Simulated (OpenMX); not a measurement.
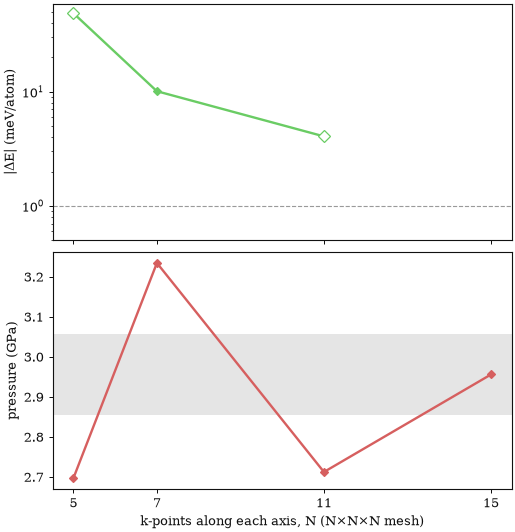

Convergence test: the k-point mesh is varied and all else is held.
- system: Hf (P-1, 1 atom in the cell)
- method: Kohn-Sham DFT of a periodic cell, PBE, OpenMX 2013 PBE set in OpenMX; Fermi–Dirac smearing of 0.05 eV
ΔE is the free energy less its value at the densest setting, 15×15×15.
Dashed lines or grey bands mark the tolerance: 1 meV/atom and 0.1 GPa.
On logarithmic panels, open markers lie below the reference value and filled ones above.

### From which setting is the free energy converged to 1 meV/atom?

The free energy at the last setting but one, 11×11×11, is still more than 1 meV/atom from the densest setting's value, so the scan doesn't show it converged. It is off by 49 meV/atom at 5×5×5, 10 meV/atom at 7×7×7 and 4.1 meV/atom at 11×11×11 (on both sides of it). The system is metallic at this level, and the Fermi surface makes the k-point sum converge slowly and unevenly.

### And the pressure, to 0.1 GPa?

The pressure at the last setting but one, 11×11×11, is still more than 0.1 GPa from the densest setting's value, so the scan doesn't show it converged. It is 2.70 GPa at 5×5×5, 3.23 GPa at 7×7×7, 2.71 GPa at 11×11×11 and 2.96 GPa at 15×15×15.

Timing: 4 timed runs behind this (PBE single point) took 34 to 77 s of wall time each, on one thread of Arm Neoverse V1 or Arm Neoverse V2. Launch command: `openmx Hf.dat -nt 1 > Hf.std`. The hosts were shared with other jobs.
